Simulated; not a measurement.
# MoS₂: projected density of states

MoS₂, trigonal, space group R3m (No. 160), a = 3.160 Å and c = 18.450 Å. Computed with PBE (a plane-wave cutoff of 420 eV and 10 × 10 × 10 k-points); the density of states was taken on 14 × 14 × 14 k-points. Zero is the top of the valence band.

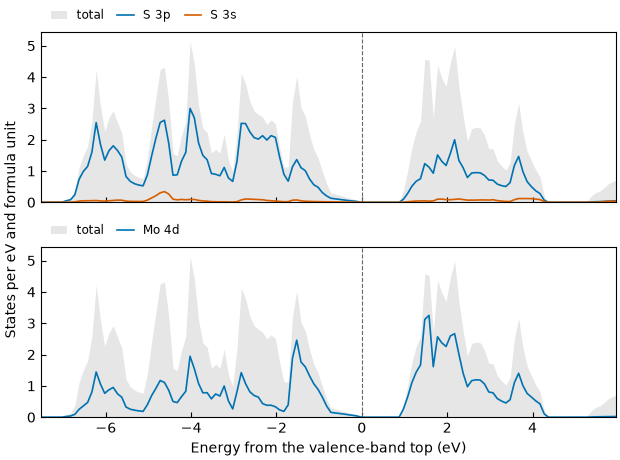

## Questions

1. Read off the gap.
2. What are the lowest empty states made of?
3. What are the highest filled states made of?
4. Where in the plot is the highest peak of filled states, and what makes it?

## Answers

1. About 1.0 eV.
2. Mainly Mo 4d (61 %) with S 3p (33 %), counted over 1.5 eV from the edge.
3. A mix of Mo 4d (58 %) and S 3p (36 %), counted over the uppermost 1 eV.
4. Near −4.0 eV; mostly S 3p (61 %) with Mo 4d (35 %).

PBE as a rule gives too small a gap.

The run (SCF, fields at the nuclei and DOS, PBE, MoS2, 3 atoms, k-mesh 10×10×10, cutoff 420 eV, dense mesh 14×14×14) took 6.6 s on 8 threads of Arm Neoverse V2, shared host.
